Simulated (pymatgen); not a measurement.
# Simulated X-ray powder pattern of MgZn₂

MgZn₂ (space group P6₃/mmc, No. 194), with a = 5.150 Å and c = 8.480 Å. This is a computed pattern, not a measured one: kinematic X-ray intensities for Cu Kα₁ radiation (1.5406 Å) from 10° to 70°, with B factors of 1.0 to 1.5 Å² and neutral spherical atoms. Lines under 1 % of the strongest are left out.

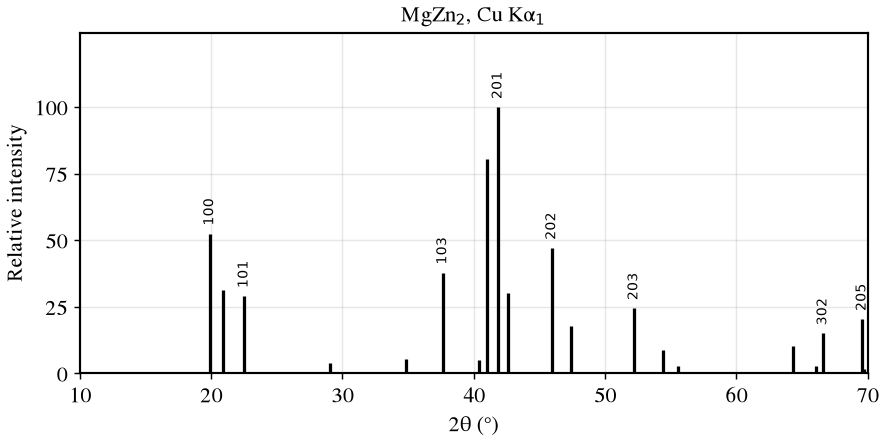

The highest line, (201), stands at 2θ = 41.85° (d = 2.157 Å). The next strongest, (112) at 40.97°, reaches 80 % of it. The lines (002) and (004) are orders of reflection by the same planes, stacked along the long c axis. (201) gathers 12 equivalent planes, which helps it to its height in a powder. Beyond 46° no line exceeds 25 %; atomic scattering factors for X-rays fall with angle.

The nine strongest lines:

| 2θ (°) | d (Å) | hkl | planes | relative intensity |
| --- | --- | --- | --- | --- |
| 19.89 | 4.460 | 100 | 6 | 53 |
| 20.93 | 4.240 | 002 | 2 | 31 |
| 22.51 | 3.947 | 101 | 12 | 29 |
| 37.64 | 2.388 | 103 | 12 | 38 |
| 40.97 | 2.201 | 112 | 12 | 80 |
| 41.85 | 2.157 | 201 | 12 | 100 |
| 42.61 | 2.120 | 004 | 2 | 30 |
| 45.94 | 1.974 | 202 | 12 | 47 |
| 52.20 | 1.751 | 203 | 12 | 24 |

Measured cost: 1.4 s on 1 thread of Arm Neoverse V2, shared host (pymatgen, X-ray powder pattern, MgZn2).
